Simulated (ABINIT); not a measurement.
# Pb (Lead): phonons and their coupling to the electrons, part 3 of 5

Aim: phonons of metallic Pb (Lead) and how strongly they couple to the electrons.

ABINIT 10.8.3; DFT LDA, scalar-relativistic, plane waves, PseudoDojo norm-conserving pseudopotentials.

So far. Step 3 (Relaxation): The volume changes by -4.4 % in this run and stands -4.4 % from the first cell. Step 4 (Self-consistent run for the response): The cell stands at -0.38 GPa: the relaxation ran with a smoothed and higher cutoff and on another k mesh. The relaxed cell has a = 4.876 Å (conventional setting).

## 7. Dispersion

anaddb transforms the dynamical matrices to force constants and back along the path; points of the mesh come back as solved, but for the sum rule and, in polar crystals, the LO-TO term at Γ; the rest is interpolation.

anaddb.abi

```
ddb_filepath "all_DDB"
output_file "anaddb.abo"
outdata_prefix "anaddb"
ifcflag 1
ngqpt 4 4 4
nqshft 1
q1shft 0.0 0.0 0.0
asr 1
chneut 0
dipdip 0
dipquad 0
quadquad 0
enunit 0
eivec 0
nph1l 62
qph1l 
    0.0 0.0 0.0 1.0
    0.05 0.0 0.05 1.0
    0.1 0.0 0.1 1.0
    0.15 0.0 0.15 1.0
    0.2 0.0 0.2 1.0
    0.25 0.0 0.25 1.0
    0.3 0.0 0.3 1.0
    0.35 0.0 0.35 1.0
    0.4 0.0 0.4 1.0
    0.45 0.0 0.45 1.0
    0.5 0.0 0.5 1.0
    0.5125 0.025 0.5125 1.0
    0.525 0.05 0.525 1.0
    0.5375 0.075 0.5375 1.0
    0.55 0.1 0.55 1.0
    0.5625 0.125 0.5625 1.0
    0.575 0.15 0.575 1.0
    0.5875 0.175 0.5875 1.0
    0.6 0.2 0.6 1.0
    0.6125 0.225 0.6125 1.0
    0.625 0.25 0.625 1.0
    0.375 0.375 0.75 1.0
    0.3375 0.3375 0.675 1.0
    0.3 0.3 0.6 1.0
    0.2625 0.2625 0.525 1.0
    0.225 0.225 0.45 1.0
    0.1875 0.1875 0.375 1.0
    0.15 0.15 0.3 1.0
    0.1125 0.1125 0.225 1.0
    0.075 0.075 0.15 1.0
    0.0375 0.0375 0.075 1.0
    0.0 0.0 0.0 1.0
    0.05 0.05 0.05 1.0
    0.1 0.1 0.1 1.0
    0.15 0.15 0.15 1.0
    0.2 0.2 0.2 1.0
    0.25 0.25 0.25 1.0
    0.3 0.3 0.3 1.0
    0.35 0.35 0.35 1.0
    0.4 0.4 0.4 1.0
    0.45 0.45 0.45 1.0
    0.5 0.5 0.5 1.0
    0.5 0.475 0.525 1.0
    0.5 0.45 0.55 1.0
    0.5 0.425 0.575 1.0
    0.5 0.4 0.6 1.0
    0.5 0.375 0.625 1.0
    0.5 0.35 0.65 1.0
    0.5 0.325 0.675 1.0
    0.5 0.3 0.7 1.0
    0.5 0.275 0.725 1.0
    0.5 0.25 0.75 1.0
    0.5 0.225 0.725 1.0
    0.5 0.2 0.7 1.0
    0.5 0.175 0.675 1.0
    0.5 0.15 0.65 1.0
    0.5 0.125 0.625 1.0
    0.5 0.1 0.6 1.0
    0.5 0.075 0.575 1.0
    0.5 0.05 0.55 1.0
    0.5 0.025 0.525 1.0
    0.5 0.0 0.5 1.0
```

mrgddb.in

```
all_DDB
merged
8
dfpt_gammao_DDB
dfpt_qo_DS1_DDB
dfpt_qo_DS2_DDB
dfpt_qo_DS3_DDB
dfpt_qo_DS4_DDB
dfpt_qo_DS5_DDB
dfpt_qo_DS6_DDB
dfpt_qo_DS7_DDB
```

Command:

```bash
> mrgddb < mrgddb.in > mrgddb.log
> OMP_NUM_THREADS=1 anaddb anaddb.abi > anaddb.log
```

Numbers of over 12 decimals in the logs are rounded to 6 here.

anaddb.abo, the main output file:

```text
[banners, grids, parts of the stress and lines that vanish by symmetry left out]
-outvars_anaddb: echo values of input variables ----------------------

 Flags :
[...]
Phonon wavevector (reduced coordinates) :  0.00000  0.00000  0.00000
 Phonon energies in Hartree :
[...]
Phonon frequencies in cm-1    :
-  0.000000E+00  0.000000E+00  0.000000E+00
[...]
Phonon wavevector (reduced coordinates) :  0.05000  0.00000  0.05000
 Phonon energies in Hartree :
[...]
Phonon frequencies in cm-1    :
-  8.411965E+00  8.411965E+00  1.352455E+01
[...]
Phonon wavevector (reduced coordinates) :  0.10000  0.00000  0.10000
 Phonon energies in Hartree :
[...]
Phonon frequencies in cm-1    :
-  1.655233E+01  1.655233E+01  2.677457E+01
[...]
Phonon wavevector (reduced coordinates) :  0.15000  0.00000  0.15000
 Phonon energies in Hartree :
[...]
Phonon frequencies in cm-1    :
-  2.419910E+01  2.419910E+01  3.938345E+01
[...]
Phonon wavevector (reduced coordinates) :  0.20000  0.00000  0.20000
 Phonon energies in Hartree :
[...]
Phonon frequencies in cm-1    :
-  3.106849E+01  3.106849E+01  5.079279E+01
  Phonon wavevector (reduced coordinates) :  0.25000  0.00000  0.25000
 Phonon energies in Hartree :
[...]
Phonon frequencies in cm-1    :
-  3.664484E+01  3.664484E+01  6.023892E+01
  Phonon wavevector (reduced coordinates) :  0.30000  0.00000  0.30000
 Phonon energies in Hartree :
[...]
Phonon frequencies in cm-1    :
-  4.022897E+01  4.022897E+01  6.694942E+01
  Phonon wavevector (reduced coordinates) :  0.35000  0.00000  0.35000
 Phonon energies in Hartree :
[...]
Phonon frequencies in cm-1    :
-  4.132100E+01  4.132100E+01  7.054313E+01
  Phonon wavevector (reduced coordinates) :  0.40000  0.00000  0.40000
 Phonon energies in Hartree :
[...]
Phonon frequencies in cm-1    :
-  4.016311E+01  4.016311E+01  7.143366E+01
  Phonon wavevector (reduced coordinates) :  0.45000  0.00000  0.45000
 Phonon energies in Hartree :
[...]
Phonon frequencies in cm-1    :
-  3.807920E+01  3.807920E+01  7.089655E+01
  Phonon wavevector (reduced coordinates) :  0.50000  0.00000  0.50000
 Phonon energies in Hartree :
[...]
Phonon frequencies in cm-1    :
-  3.703989E+01  3.703989E+01  7.047798E+01
  Phonon wavevector (reduced coordinates) :  0.51250  0.02500  0.51250
 Phonon energies in Hartree :
[...]
Phonon frequencies in cm-1    :
-  3.709671E+01  3.738984E+01  7.044919E+01
  Phonon wavevector (reduced coordinates) :  0.52500  0.05000  0.52500
 Phonon energies in Hartree :
[...]
Phonon frequencies in cm-1    :
-  3.726312E+01  3.840724E+01  7.036227E+01
  Phonon wavevector (reduced coordinates) :  0.53750  0.07500  0.53750
 Phonon energies in Hartree :
[...]
Phonon frequencies in cm-1    :
-  3.752735E+01  4.000356E+01  7.021555E+01
[...]
Phonon wavevector (reduced coordinates) :  0.50000  0.17500  0.67500
 Phonon energies in Hartree :
[...]
Phonon frequencies in cm-1    :
-  4.935147E+01  4.966920E+01  6.516123E+01
  Phonon wavevector (reduced coordinates) :  0.50000  0.15000  0.65000
 Phonon energies in Hartree :
[...]
Phonon frequencies in cm-1    :
-  4.659762E+01  4.782379E+01  6.689385E+01
  Phonon wavevector (reduced coordinates) :  0.50000  0.12500  0.62500
 Phonon energies in Hartree :
[...]
Phonon frequencies in cm-1    :
-  4.403144E+01  4.562381E+01  6.823337E+01
  Phonon wavevector (reduced coordinates) :  0.50000  0.10000  0.60000
 Phonon energies in Hartree :
[...]
Phonon frequencies in cm-1    :
-  4.173293E+01  4.323755E+01  6.919850E+01
  Phonon wavevector (reduced coordinates) :  0.50000  0.07500  0.57500
 Phonon energies in Hartree :
[...]
Phonon frequencies in cm-1    :
-  3.979100E+01  4.089806E+01  6.983895E+01
  Phonon wavevector (reduced coordinates) :  0.50000  0.05000  0.55000
 Phonon energies in Hartree :
[...]
Phonon frequencies in cm-1    :
-  3.830276E+01  3.889343E+01  7.022282E+01
  Phonon wavevector (reduced coordinates) :  0.50000  0.02500  0.52500
 Phonon energies in Hartree :
[...]
Phonon frequencies in cm-1    :
-  3.736221E+01  3.752676E+01  7.041887E+01
  Phonon wavevector (reduced coordinates) :  0.50000  0.00000  0.50000
 Phonon energies in Hartree :
[...]
Phonon frequencies in cm-1    :
-  3.703989E+01  3.703989E+01  7.047798E+01
-
```

The job ended after 0.52 s (1 thread of Arm Neoverse V1, shared host).

Numbers from this step:

```yaml
lowest_frequency_on_the_path: 0 cm⁻¹
```

Anaddb. The phonon branches at the labelled points (cm⁻¹):

```csv
point,branch 1,branch 2,branch 3
Γ,0,0,0
X,37,37,70
U,40,57,67
jump to K,40,57,67
Γ,0,0,0
L,34,34,76
W,52,58,58
X,37,37,70
```

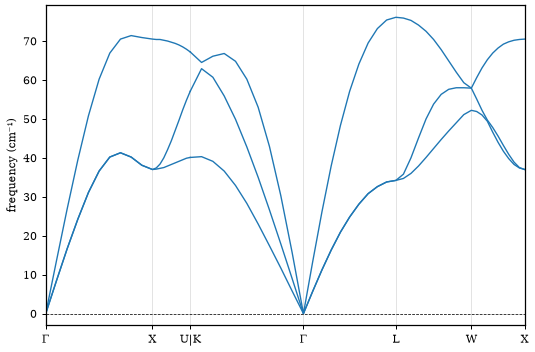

Phonon branches along the path.

All branches are real along the path.

## 8. Sums over the zone

Sums over the zone need many more wavevectors than were solved, so the interpolation is sampled on a dense mesh.

anaddb.abi

```
ddb_filepath "all_DDB"
output_file "anaddb.abo"
outdata_prefix "anaddb"
ifcflag 1
ngqpt 4 4 4
nqshft 1
q1shft 0.0 0.0 0.0
asr 1
chneut 0
dipdip 0
dipquad 0
quadquad 0
prtdos 2
ng2qpt 16 16 16
dosdeltae 4.5563e-06
ntemper 11
temperinc 100.0
tempermin 0.0
```

Command:

```bash
> OMP_NUM_THREADS=1 anaddb anaddb.abi > anaddb.log
```

anaddb.abo, the main output file:

```text
[banners, grids, parts of the stress and lines that vanish by symmetry left out]
-outvars_anaddb: echo values of input variables ----------------------

 Flags :
     ifcflag         1
 Miscellaneous information :
         asr         1
      chneut         0
 Interatomic Force Constants Inputs :
      dipdip         0
     dipquad         0
    quadquad         0
      ifcana         0
      ifcout         0
 Description of grid 1 :
        brav         1
       ngqpt         4         4         4
      nqshft         1
      q1shft
                     0.00000000E+00  0.00000000E+00  0.00000000E+00
 Phonon DOS information :
   dosdeltae  4.55630000E-06
    dossmear  4.55633525E-06
 Description of grid 2 (Fourier interp. or BZ sampling):
      ng2qpt        16        16        16
      ngrids         4
      q2shft         0.00000000E+00  0.00000000E+00  0.00000000E+00

================================================================================

 read the DDB information and perform some checks

  ==== Info on the Cryst% object ====
 Real(R)+Recip(G) space primitive vectors, cartesian coordinates (Bohr,Bohr^-1):
 R(1)=  0.0000000  4.6069083  4.6069083  G(1)= -0.1085327  0.1085327  0.1085327
 R(2)=  4.6069083  0.0000000  4.6069083  G(2)=  0.1085327 -0.1085327  0.1085327
 R(3)=  4.6069083  4.6069083  0.0000000  G(3)=  0.1085327  0.1085327 -0.1085327
 Unit cell volume ucvol=  1.9555040E+02 bohr^3
 Angles (23,13,12)=  6.00000000E+01  6.00000000E+01  6.00000000E+01 degrees
 Time-reversal symmetry is present
 Reduced atomic positions [iatom, xred, symbol]:
    1)    0.0000000  0.0000000  0.0000000  Pb

 DDB file with 8 blocks has been read.

================================================================================

 Calculation of the interatomic forces

       Homogeneous q point set in the B.Z.
 Grid q points  :       64
  1)   0.00000000E+00  0.00000000E+00  0.00000000E+00
  2)   2.50000000E-01  0.00000000E+00  0.00000000E+00
  3)   5.00000000E-01  0.00000000E+00  0.00000000E+00
  4)  -2.50000000E-01  0.00000000E+00  0.00000000E+00
  5)   0.00000000E+00  2.50000000E-01  0.00000000E+00
  6)   2.50000000E-01  2.50000000E-01  0.00000000E+00
  7)   5.00000000E-01  2.50000000E-01  0.00000000E+00
  8)  -2.50000000E-01  2.50000000E-01  0.00000000E+00
  9)   0.00000000E+00  5.00000000E-01  0.00000000E+00
 10)   2.50000000E-01  5.00000000E-01  0.00000000E+00
 11)   5.00000000E-01  5.00000000E-01  0.00000000E+00
 12)  -2.50000000E-01  5.00000000E-01  0.00000000E+00
 13)   0.00000000E+00 -2.50000000E-01  0.00000000E+00
 14)   2.50000000E-01 -2.50000000E-01  0.00000000E+00
[...]
58)   2.50000000E-01  5.00000000E-01 -2.50000000E-01
 59)   5.00000000E-01  5.00000000E-01 -2.50000000E-01
 60)  -2.50000000E-01  5.00000000E-01 -2.50000000E-01
 61)   0.00000000E+00 -2.50000000E-01 -2.50000000E-01
 62)   2.50000000E-01 -2.50000000E-01 -2.50000000E-01
 63)   5.00000000E-01 -2.50000000E-01 -2.50000000E-01
 64)  -2.50000000E-01 -2.50000000E-01 -2.50000000E-01

 The interatomic forces have been obtained

================================================================================

 Calculation of phonon density of states

 Average speed of sound partial sums:     0.6133712301E-03 (at units)
-                                   =           1.3419 [km/s]

 Debye frequency from partial sums:     0.4118959237E-03 (Ha)
-                                 =     0.2710144986E+01 (THz)
-Debye temperature from partial sums:     0.1300664455E+03 (K)

 Average speed of sound:     0.6194935151E-03 (at units)
-                      =           1.3553 [km/s]

 Debye frequency from DOS:     0.4160072092E-03 (Ha)
-                        =     0.2737195945E+01 (THz)
-Debye temperature from DOS:     0.1313646868E+03 (K)

-
```

Wall time 0.55 s (1 thread).

Numbers from this step:

```
share of modes beyond 3i cm⁻¹ on the dense interpolated mesh : 0
zero-point energy per atom                                   : 9.27 meV
heat capacity at 300 K                                       : 24.82 J/(mol atoms K)
vibrational entropy at 300 K                                 : 61.88 J/(mol atoms K)
```

The phonon density of states has structure finer than the step of the table below, so its rows give means over 10 cm⁻¹, whole bins alone (the curve runs from -30 to 106 cm⁻¹). Peaks (cm⁻¹: height): 41.0: 0.155, 69.0: 0.133.

Tetrahedra. The phonon density of states by wavenumber; means over each step:

```csv
wavenumber (cm⁻¹),phonon density of states (1/cm⁻¹/cell)
-10,0
0,3.4e-5
10,0.00177
20,0.00879
30,0.0289
40,0.0936
50,0.0557
60,0.0371
70,0.0726
80,6.3e-4
90,0
```

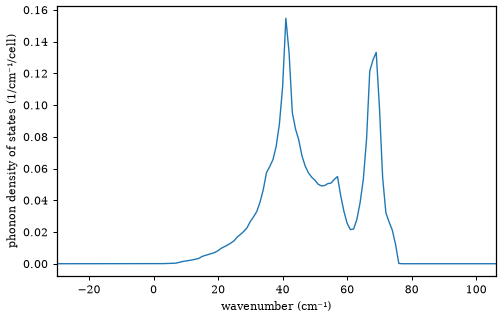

Phonon density of states against wavenumber.

Harmonic thermodynamic functions per atom, summed over the density of states scaled to three modes an atom; melting is ignored. Thermodynamic functions:

```csv
T (K),F_vib (meV/atom),S (J/mol-atom/K),C_V (J/mol-atom/K)
0,9.27,0,0
50,5.22,19.28,20.91
100,-9.22,34.98,23.83
200,-55.16,51.84,24.66
300,-114.4,61.88,24.82
400,-182.4,69.03,24.87
500,-257,74.58,24.9
600,-336.7,79.12,24.91
700,-420.7,82.96,24.92
800,-508.5,86.29,24.93
900,-599.5,89.22,24.93
1000,-693.3,91.85,24.93
```

At 300 K the heat capacity has reached 99 % of the Dulong-Petit value.

## 9. Levels on a dense mesh

The coupling is a sum over pairs of states at the Fermi level and needs a much denser mesh than the density does.

nscf.abi

```
# bands on a dense mesh
iscf -2
getden_filepath "gso_DEN"
tolwfr 1.0d-16
nbdbuf 2
prtwf 1

# basis, mesh and filling
ecut 24.0
ngkpt 24 24 24
nshiftk 1
shiftk 0.0 0.0 0.0
istwfk *1
occopt 7
tsmear 0.01
nband 13
nstep 100
diemac 1000000.0
prtebands 0
prtgsr 0

# cell and atoms
acell 3*1.0 Angstrom
rprim 
    0.0 2.437870892 2.437870892
    2.437870892 0.0 2.437870892
    2.437870892 2.437870892 0.0
ntypat 1
znucl 82
natom 1
typat 1
xred 
    0.0 0.0 0.0
pp_dirpath "./pseudo"
pseudos "Pb.upf"
```

Command:

```bash
> OMP_NUM_THREADS=1 mpirun -n 8 abinit nscf.abi > nscf.log
```

nscf.abo, the main output file:

```text
[banners, grids, parts of the stress and lines that vanish by symmetry left out]
- input  file    -> nscf.abi
- output file    -> nscf.abo
- root for input  files -> nscfi
[...]
Symmetries : space group Fm -3 m (#225); Bravais cF (face-center cubic)
[...]
mpw =        1121          nfft =       27000          nkpt =         413
[...]
== DATASET  1 ==================================================================
[...]
cutoff_energies: {ecut:  24.0, pawecutdg:  -1.0, }
[...]
-outvars: echo values of variables after computation
            acell      1.8897261259E+00  1.8897261259E+00  1.8897261259E+00 Bohr
================================================================================
```

Wall time 21 s (8 MPI ranks).

(Part 3 of 5 ends here.)

[Host names and launcher messages were left out of these logs when they were recorded.]

[Logs are printed without paths, hosts, clocks, repeated set-up lines and the standing remarks that a program may print on its own settings, such as how far it seeks lower states.]

[Hosts, paths, dates, database ids (printed as entryN), source tags and the programs' standing remarks are cut or masked in the printed files.]
